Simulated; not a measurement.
# Phonon branches of InP

InP in the cubic space group F4̄3m, a = 5.827 Å. The plot shows phonons computed with LDA by density-functional perturbation theory on 4 × 4 × 4 wavevectors (a plane-wave cutoff of 420 eV and 20 × 20 × 20 k-points), at the computed lattice constants. Acoustic and optical branches have colours of their own.

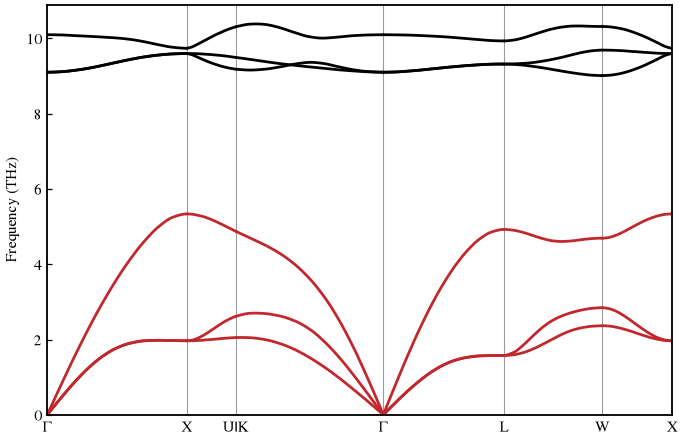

Six branches are drawn, three for each of the two atoms of the primitive cell. The highest frequency on these lines is 10.38 THz, between K and Γ, about 10 % of the way from K. A gap from 5.34 to 9.01 THz parts the acoustic from the optical branches on these lines. The zero-point energy comes to 38.5 meV per atom. The LO–TO splitting is included. It puts the highest mode at Γ, approached from X, at 10.10 THz; without it all modes there would lie at 9.10 THz or below.

The run (DFPT phonons, LDA, InP, 2 atoms, k-mesh 20×20×20, cutoff 420 eV, q-mesh 4×4×4) took 8.6 min on 8 threads of Arm Neoverse V1, shared host.
